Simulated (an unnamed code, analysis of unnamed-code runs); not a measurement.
# Vibrations at H_i in AlAs (F-43m)

Which modes are local to H_i in AlAs (F-43m), and how do they shift with mass?

Main program and level: unnamed code; plane-wave PAW DFT, PBE; finite-displacement force constants among the atoms nearest to a defect, the others at rest; PAW set soft_1.

**1. Starting point**

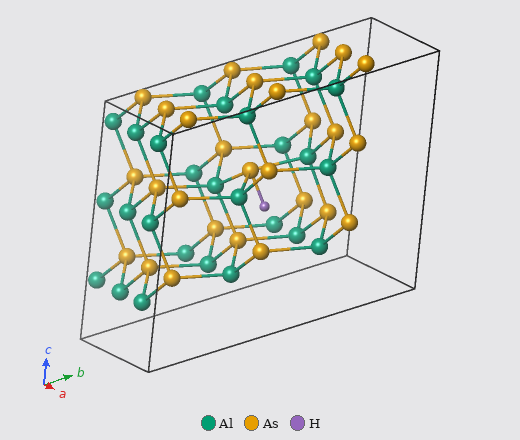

The cell as given, slightly off an axis (aluminium teal, arsenic orange, hydrogen purple).

The cell holds 55 atoms: 27 Al, 27 As and 1 H. Cell: a = 12.150 Å, b = 12.150 Å, c = 12.150 Å, α = 60.0°, β = 60.0°, γ = 60.0°. It derives from AlAs (space group F-43m). Nearest the centre at fractional (0.469, 0.469, 0.261): H55 at 0.52 Å, As28 at 1.11 Å, Al27 at 2.53 Å, Al45 at 2.53 Å, Al33 at 2.53 Å, As26 at 2.96 Å, As44 at 2.97 Å, As32 at 2.97 Å.

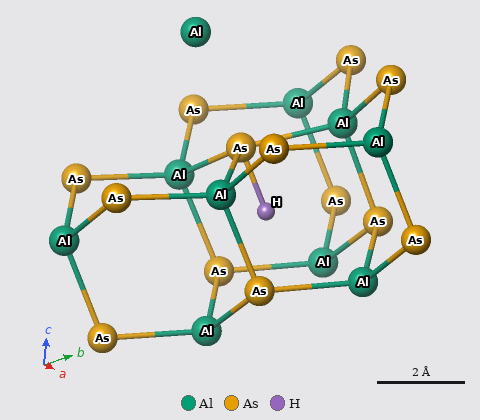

The atoms within 5 Å of the centre. Bonds to atoms that aren't drawn are left out.

The cell's shortest repeat is 12.2 Å.

**2. Vibrational modes, charge 0, moment 1**

Displacing only the atoms next to the defect is far cheaper than the whole cell and serves for modes that stay there; each atom costs up to six self-consistent solves.

The 8 atoms nearest to the defect's light atom are displaced in turn, the others stay at rest.

phon.q0_M1/input.yaml

```yaml
crystal:
  lattice:
    - [0.0, 8.59147359, 8.59147359]
    - [8.59147359, 0.0, 8.59147359]
    - [8.59147359, 8.59147359, 0.0]
  atoms:
    - { symbol: Al, position: [-0.00069160642, -0.00054559213, 0.00265712229] }
    - { symbol: As, position: [0.08347034982, 0.08360539064, 0.08415256862] }
    - { symbol: Al, position: [-0.000137419, -5.43732e-06, 0.33448978274] }
    - { symbol: As, position: [0.08272876336, 0.08287319976, 0.41861114366] }
    - { symbol: Al, position: [-0.00067370269, -0.00052737327, 0.66882598531] }
    - { symbol: As, position: [0.08233984452, 0.08248912232, 0.75264616332] }
    - { symbol: Al, position: [0.00255388645, 0.33301902712, -0.00151165232] }
    - { symbol: As, position: [0.08347285633, 0.41585627132, 0.08414378069] }
    - { symbol: Al, position: [-0.00013783408, 0.332739557, 0.33448166612] }
    - { symbol: As, position: [0.08109869904, 0.41598901819, 0.41956121064] }
    - { symbol: Al, position: [-0.0010405146, 0.33223290366, 0.66933286384] }
    - { symbol: As, position: [0.08446650395, 0.41679744331, 0.74902974451] }
    - { symbol: Al, position: [-0.00068289889, 0.66566436072, 0.0026464281] }
    - { symbol: As, position: [0.08268952998, 0.74930603337, 0.08578102192] }
    - { symbol: Al, position: [-0.00087492947, 0.66631729605, 0.33531965731] }
    - { symbol: As, position: [0.08110789437, 0.75042772404, 0.41955638358] }
    - { symbol: Al, position: [-0.00103396192, 0.66656494766, 0.66932749782] }
    - { symbol: As, position: [0.08234803016, 0.74962051455, 0.75263450498] }
    - { symbol: Al, position: [0.33288344756, 0.00267571492, -0.00150772107] }
    - { symbol: As, position: [0.41570844511, 0.08360545259, 0.08414980336] }
    - { symbol: Al, position: [0.33259605595, -3.97072e-06, 0.33448678302] }
    - { symbol: As, position: [0.41584561186, 0.08123268719, 0.41956534775] }
    - { symbol: Al, position: [0.33208463754, -0.00090723825, 0.66933666634] }
    - { symbol: As, position: [0.41666330921, 0.08458655747, 0.7490335088] }
    - { symbol: Al, position: [0.33288534841, 0.3330201831, -0.00151463763] }
    - { symbol: As, position: [0.41581271259, 0.41594944442, 0.08138492169] }
    - { symbol: Al, position: [0.32991697502, 0.33005347417, 0.32975551973] }
    - { symbol: As, position: [0.4314138485, 0.43154685704, 0.37255437233] }
    - { symbol: Al, position: [0.33287558893, 0.33299988903, 0.66820414739] }
    - { symbol: As, position: [0.4166672179, 0.41679655737, 0.74902693521] }
    - { symbol: Al, position: [0.33289431616, 0.66550285986, 0.0031693094] }
    - { symbol: As, position: [0.41582082097, 0.75391845042, 0.0813813596] }
    - { symbol: Al, position: [0.3299288444, 0.67733738908, 0.32974894965] }
    - { symbol: As, position: [0.41585153838, 0.75042842777, 0.41955560948] }
    - { symbol: Al, position: [0.33209376782, 0.66656494052, 0.66932870244] }
    - { symbol: As, position: [0.41579774835, 0.74911609713, 0.75305008125] }
    - { symbol: Al, position: [0.6655170446, -0.00054432193, 0.00265481962] }
    - { symbol: As, position: [0.74915768858, 0.08282972802, 0.08579058314] }
    - { symbol: Al, position: [0.66617584624, -0.00074713908, 0.33532831762] }
    - { symbol: As, position: [0.75029581626, 0.08123043883, 0.41956426634] }
    - { symbol: Al, position: [0.66643148768, -0.00091207711, 0.66933577077] }
    - { symbol: As, position: [0.7494746927, 0.08248531527, 0.75264201434] }
    - { symbol: Al, position: [0.66536287765, 0.33303500963, 0.00318271956] }
    - { symbol: As, position: [0.75379627013, 0.41594381674, 0.08139329143] }
    - { symbol: Al, position: [0.67720214482, 0.3300549822, 0.3297619979] }
    - { symbol: As, position: [0.7502977545, 0.41598272847, 0.41956117551] }
    - { symbol: Al, position: [0.6664352704, 0.33223127517, 0.66933513149] }
    - { symbol: As, position: [0.74898167309, 0.41593600615, 0.75306091909] }
    - { symbol: Al, position: [0.6653764669, 0.66549732574, 0.00317517827] }
    - { symbol: As, position: [0.74916645742, 0.74930298978, 0.08578232822] }
    - { symbol: Al, position: [0.66618198226, 0.66631320969, 0.33532237457] }
    - { symbol: As, position: [0.7491414645, 0.74927162142, 0.41938875183] }
    - { symbol: Al, position: [0.66577386396, 0.66591021624, 0.6694898645] }
    - { symbol: As, position: [0.74898805852, 0.74911074329, 0.75305326865] }
    - { symbol: H, position: [0.48602485035, 0.4860503804, 0.20887195519] }
  host:
    repeats: [3, 3, 3]
    atoms:
      - { symbol: Al, position: [0.0, 0.0, 0.0] }
      - { symbol: As, position: [0.25, 0.25, 0.25] }
basis:
  ecutwfc: 420
  xc_grid: 2
hamiltonian:
  xc: pbe
  pseudopotentials: { kind: paw, paw: { folder: soft_1 } }
kpoints:
  mp_grid: { grid: [1, 1, 1] }
magnetization:
  spin_polarized: true
  initial_magnetization: 1
  spin_locking: { lock_magnetization: hard }
scf:
  occupations: { method: fermi_dirac, width: 0.01 }
  max_iter: 60
output: {}
checkpoint:
  read: "../q0_M1.relax_smeared.run"
  write: "../phon.q0_M1.run"
  compress: false
  write_wavefunctions: false
  write_every: 100000
phonons:
  supercell: [1, 1, 1]
  displaced_sites: [25, 26, 27, 31, 32, 43, 44, 54]
```

Started as:

```
$ dft run input.yaml --threads 4 --pin off --max-ram 7536MiB --backend cpu --events-out ev --progress --plain --runs-dir out
```

Numbers of over 12 decimals in the logs are rounded to 6 here.

What it wrote:

```text
[... repeated set-up lines and file paths are left out, and long positions are rounded to six places ...]
Engine: dft, aarch64-unknown-linux-gnu
Pseudopotentials: kind: paw
Pseudopotential: Al, paw, valence charge 3, recommended cutoff 420 eV (normal), soft_1/Al.paw
Pseudopotential: As, paw, valence charge 15, recommended cutoff 420 eV (normal), soft_1/As.paw
Pseudopotential: H, paw, valence charge 1, recommended cutoff 420 eV (normal), soft_1/H.paw
Functional definition: PBE
  parameter kappa = 0.804
  parameter beta = 0.066725
  exchange = pbe_x(kappa = kappa, mu = beta*pi^2/3)
  correlation = pbe_c(beta = beta)
Crystal: 55 atoms, lattice volume = 1268.332 Å³
Basis set: ecut = 420 eV, 24933 PW (Γ), exchange–correlation on 180×180×180 points (8 copies of the dense FFT grid, shifted against one another)
Bands: 299, of which v1, the nominal top of the filled ones, is band 244 counted from 1 (243 counted from 0)
Symmetry: 1 space group operations
k-points: 1
Non-local potential: Al, projectors of the file, l = 0: 2, l = 1: 2, l = 2: 1
Non-local potential: As, projectors of the file, l = 0: 2, l = 1: 2, l = 2: 3, l = 3: 1
Non-local potential: H, projectors of the file, l = 0: 2, l = 1: 1
PAW form: soft (Blöchl's): semilocal exchange-correlation on the pseudo side does not see the compensation charge
PAW one-centre angular grid: Al, 110 points (default); XC on 64 Gauss nodes
PAW one-centre angular grid: As, 590 points (default); XC on 64 Gauss nodes
PAW one-centre angular grid: H, 110 points (default); XC on 64 Gauss nodes
Initial density: read from a saved state, or passed on in memory by an earlier SCF of this step, an earlier step, the calling program or the single point that the run made first
Stability of the state it starts from, as read at its close in the collinear treatment: not read negative (Ritz values of 1 − χ₀K, real part plus size of imaginary part, from 1.0 to 1.3, by its mixing steps under no symmetry); [...]
Starting moments: Σ|m| = 1 μB on 55 of 55 sites; this step starts from the density that it was given
Initial wavefunctions: those read from a saved state, or passed on in memory by an earlier step or the calling program
Functional: x = pbe(κ = 0.804, μ = 0.219515), c = pbe(β = 0.066725)
iter 1 solved again at ethr=1.00e-12 eV; its pass at ethr=3.10e-3 eV (dr2=4.30e-9 eV) is discarded
SCF iter   1: F=—  HF=-145657.711680 eV  |F-HF|=—  |Δ(HF+E_count)|=         —  Δρ=2.66e-7 (↑2.66e-7 ↓2.62e-7)  dr2=4.28e-9  dr2_m=4.07e-11  M=1.000 μB ∫|m|=1.120 μB  β_m=0.30  ethr=1.00e-12  ⟨swp⟩=4.0  Hψ=2177  notcnv=0
preconditioner: auto → Resta (q_TF=auto, 2.326 Å⁻¹)  ε∞=4.7  [insulator: Δε(μ)=1.025 eV  Ē_g=7.945 eV  σ=0.010 eV  W_gap=1.00  n_scr=282 (ndim 8)  ℏωp=15.4 eV  f_vac=0.018  D(μ)=0.00/eV (n_scr^D=0)  ε∞_Penn≈4.7]
spin=Collinear: Resta preconditioning applied to the charge; magnetization (m = ρ↑ − ρ↓) channel mixes plain (no charge-response kernel on spin).
SCF iter   2: F=—  HF=-145657.711680 eV  |F-HF|=—  |Δ(HF+E_count)|=   1.60e-9  Δρ=2.10e-7 (↑2.10e-7 ↓2.07e-7)  dr2=2.88e-9  dr2_m=2.60e-11  M=1.000 μB ∫|m|=1.120 μB  β_m=0.65  ethr=1.00e-12  ⟨swp⟩=2.0  Hψ=847  notcnv=0
SCF iter   3: F=—  HF=-145657.711680 eV  |F-HF|=—  |Δ(HF+E_count)|=   3.43e-9  Δρ=7.70e-8 (↑7.70e-8 ↓7.40e-8)  dr2=3.75e-10  dr2_m=8.94e-13  M=1.000 μB ∫|m|=1.120 μB  β_m=0.63  ethr=1.00e-12  ⟨swp⟩=2.0  Hψ=813  notcnv=0
SCF iter   4: F=-145657.711680 eV  HF=-145657.711680 eV  |F-HF|=2.91e-11  |Δ(HF+E_count)|=  2.33e-10  Δρ=4.34e-8 (↑4.34e-8 ↓4.16e-8)  dr2=5.95e-11  dr2_m=1.69e-13  M=1.000 μB ∫|m|=1.120 μB  ethr=1.00e-12  ⟨swp⟩=3.0  Hψ=2182  notcnv=0
SCF 1 converged in 4 iterations: F = -145657.711680 eV  dr2 = 5.95e-11
[...]
SCF 2 converged in 8 iterations: F = -145657.711650 eV  dr2 = 1.57e-12
[...]
SCF 3 converged in 4 iterations: F = -145657.711652 eV  dr2 = 1.76e-12
[...]
SCF 45 converged in 4 iterations: F = -145657.711650 eV  dr2 = 1.72e-12
[...]
SCF 46 converged in 8 iterations: F = -145657.711642 eV  dr2 = 1.03e-12
[...]
SCF 47 converged in 4 iterations: F = -145657.711655 eV  dr2 = 1.38e-12
[...]
SCF 48 converged in 8 iterations: F = -145657.711650 eV  dr2 = 9.84e-13
[...]
SCF 49 converged in 4 iterations: F = -145657.711649 eV  dr2 = 1.44e-12
SCF converged after 4 iterations
Stability checked in part: among states of this total moment the steps that led to this state did not find it unstable. No probe was made; neither looks for a lower state of another moment (fixed_total_moment; see scf.lower_state_search)
Magnetization: 1.0000 μB (244.0000 up, 243.0000 down)
Absolute magnetization: 1.1249 μB (∫|ρ↑−ρ↓|, with the PAW one-centre terms)
Spin contamination: 0.0040 ħ² per cell (⟨S²⟩ above its minimum at these occupations)
Per-site moments (μB) at R_I (Å): [(-8.278691221450209e-5, 1.022305), (0.00110327, 1.020728), (0.000180399, 1.021332), [... 52 left out ...]
Free energy (F): -145657.711680 eV
Harris-Foulkes:  -145657.711680 eV  (|F-HF|=2.91e-11)
Internal energy: -145657.711680 eV  (E = F + TS)
E sigma→0 (E₀):  -145657.711680 eV
Fermi energy:    6.892098 (↑ 7.093809, ↓ 6.524862) eV
--- Per-component energies (eV) ---
  E_band       = -7383.455843
  E_kinetic    = 3288.995194
  E_local      = -65146.702704  (includes V_loc(G=0)·N_el)
  E_nonlocal   = -10351.165888
  E_hartree    = 35378.230737
  E_xc         = -2929.285594
  E_vxc        = -2793.237661  (∫ρ·V_xc dr)
  E_paw        = -67044.077112  (= ΣΔE_a)
  E_vpaw       = -3137.803116  (= ΣTr[D̂ρ^β])
  E_aug_tail   = -0.001036  (compensation charges beyond the density's cutoff)
  E_ewald      = -38853.705277
  E_smearing   = -0.000000  (= −TS)
  E_closure    = -0.000000  (closes the sum)
  Σ components = -145657.711680   (vs F -145657.711680, Δ=0.00e0)
--- Forces (eV/Å), atoms counted from 1 ---
  atom   1  Al     0.00054562     0.00044553    -0.00044457
  atom   2  As    -0.00008279    -0.00000291     0.00025946
  [... 23 atoms left out ...]
  atom  26  As     0.00000865    -0.00007777     0.00232635
  atom  27  Al    -0.00028307    -0.00021472    -0.00522675
  atom  28  As    -0.00230108    -0.00174708     0.00228378
  [... 2 atoms left out ...]
  atom  31  Al    -0.00002519     0.00140856     0.00026671
  atom  32  As    -0.00254514    -0.00004820     0.00013644
  atom  33  Al     0.00531366    -0.00036175     0.00020075
  [... 9 atoms left out ...]
  atom  43  Al     0.00107583    -0.00004138     0.00028137
  atom  44  As    -0.00010324    -0.00265418     0.00013344
  atom  45  Al    -0.00041265     0.00580348     0.00020741
  [... 9 atoms left out ...]
  atom  55  H     -0.00132796    -0.00222640     0.00190140
  max |Σ_I F_I| component: 1.11e-6 eV/Å
--- Band table (eV) ---
  k-point 0 ↑: bands = ["-28.7198", "-28.6775", "-28.6775", "-28.6201", [... 291 left out ...] "10.9506", "11.9668", "11.9668", "11.9741"]
  k-point 0 ↓: bands = ["-28.7082", "-28.6733", "-28.6733", "-28.6048", [... 291 left out ...] "11.0982", "11.9811", "11.9811", "12.0108"]
--- Phonons: 48 displaced members + reference (amplitude 0.0025 Å, Σ member SCF iterations 285) ---
  symmetry images taken by strict's conditions (phonons.symmetry_images: auto; settled by no image being taken that strict refuses)
  force constants formed among 8 of 55 sites (As 25, Al 26, As 27, As 31, Al 32, As 43, Al 44, H 54); the other 47 at rest. The modes move the named sites alone.
  the frequencies, the zero-point energy and the sums are of the block with the acoustic sum rule laid on its rows. Row sums over every site: 8.0e-5 eV/Å² at the most
  transpose residual: 5.0e-5 eV/Å²
  largest component of a force at the reference: 5.8e-3 eV/Å on a named site, 1.8e-3 eV/Å on a site at rest
  frequencies among the named sites at Γ of the cell (cm⁻¹): 59.89 116.26 116.26 147.68 151.94 151.95 182.78 184.87 184.87 189.96 189.97 199.59 302.95 312.72 312.73 328.89 328.90 329.75 337.82 337.83 340.48 539.92 540.10 1554.44
  unstable modes among the named sites: 0
  frequencies as built, with no sum rule (cm⁻¹): 59.88 116.26 116.26 147.68 151.94 151.95 182.78 184.86 184.87 189.96 189.97 199.59 302.95 312.72 312.73 328.89 328.90 329.75 337.82 337.83 340.48 539.93 540.11 1554.43
  zero-point energy: 0.461378 eV/cell   skipped modes (ω ≤ 0): 0
  not written: the harmonic force-constant file, the file of eigenvectors (these modes' are written with the force constants), the density of states and the dispersion, which are of every site
```

Wall time 11 min (4 threads of Arm Neoverse V2, shared host); peak memory 2.6 GiB.

Reading the cycles: dr2 is the Hartree energy of the density residual (eV), the measure of convergence; HF is the Harris–Foulkes estimate of the energy, which meets the free energy F at convergence.

Frequencies (cm⁻¹): 60, 116, 116, 148, 152, 152, 183, 185, 185, 190, 190, 200, 303, 313, 313, 329, 329, 330, 338, 338, 340, 540, 540, 1554.

The highest modes, neighbours within 0.3 cm⁻¹ together, with the atoms that hold the largest share of the mass-weighted motion:

| mode (cm⁻¹) | modes | mostly on | share |
| --- | --- | --- | --- |
| 1554 | 1 | H55 | 0.99 |
| 540 | 2 | H55 | 0.99 |
| 340 | 1 | 3 Al atoms | 0.93 |
| 338 | 2 | 3 Al atoms | 0.83 |
| 330 | 1 | 3 Al atoms | 0.89 |
| 329 | 2 | 3 Al atoms | 0.83 |
| 313 | 2 | 3 Al atoms | 0.92 |
| 303 | 1 | 3 Al atoms | 0.99 |

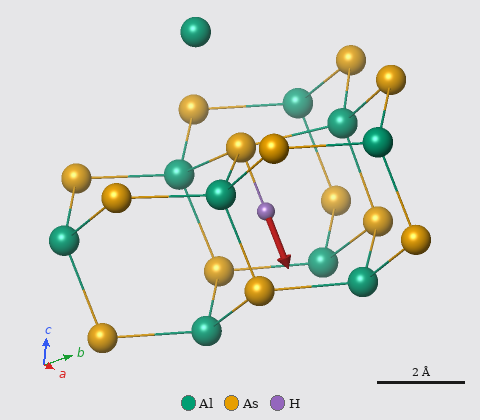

Displacements in the mode at 1554 cm⁻¹; arrows are exaggerated. Bonds to atoms that aren't drawn are left out.

The same force constants with one atom's mass changed (harmonic; one of equivalent atoms and modes; a selection: the three modes with most weight on each atom were tried, and rows pass where the shift fits the atom's share). 0.113 u is the muon, whose zero-point motion makes the harmonic value poor.

| atom | mass (u) | new mass (u) | mode (cm⁻¹) | with the new mass (cm⁻¹) | old over new |
| --- | --- | --- | --- | --- | --- |
| H55 | 1.008 | 0.113 | 1554 | 4616 | 0.337 |
| H55 | 1.008 | 0.113 | 540 | 1604 | 0.337 |
| H55 | 1.008 | 2.014 | 1554 | 1105 | 1.407 |
| H55 | 1.008 | 2.014 | 540 | 387 | 1.397 |
| H55 | 1.008 | 3.016 | 1554 | 907 | 1.714 |

**3. Summary of results**

```
atoms displaced      : 8
highest modes        : 1554, 540 (2 modes), 340, 338 (2 modes) cm⁻¹
highest mode lies on : H55, share 0.99
```

What this shows: The highest mode among the displaced atoms lies at 1554 cm⁻¹, with a share of 0.99 on H55. More than 3 % above the host's highest zone-centre mode (382 cm⁻¹, from a linear-response run of the host's unit cell, which may be at another functional or a lower cutoff, so it is good to some per cent) lie 1554 cm⁻¹ (H55), 540 cm⁻¹ (2 modes, H55). A mode above the host's spectrum can't spread into the crystal, and holding atoms can only lower the highest mode, so that one is local unless the host has higher modes off the zone centre. In the relaxed cell the nearest neighbours of H55 are As28 at 1.62 Å, As44 at 2.69 Å and As26 at 2.69 Å. Whether the electrons beyond those of H⁺ bind to the hydrogen or fill the cell's lowest conduction state wasn't tested here; in the second case these are the modes of H⁺ beside free electrons. Deuterium moves the 1554 cm⁻¹ mode to 1105 cm⁻¹, a ratio of 1.407 against √2 = 1.414 for a hydrogen on a fixed wall. These values are harmonic: anharmonicity lowers a free stretch of hydrogen by some per cent, and for hydrogen in a short hydrogen bond or a bridge it is much larger. Limits: harmonic modes at zero temperature, the far atoms held, one cell of 55 atoms sampled at the zone centre, and PBE's own bond lengths, which move frequencies by a few per cent.

[Logs are printed without paths, hosts, clocks, repeated set-up lines and the standing remarks that a program may print on its own settings, such as how far it seeks lower states.]

[Hosts, paths, dates, database ids (printed as entryN), source tags and the programs' standing remarks are cut or masked in the printed files.]

[For some hosts the program warned that the k-mesh of the response run may be too coarse for force constants and the static dielectric constant; such warnings are not shown here.]
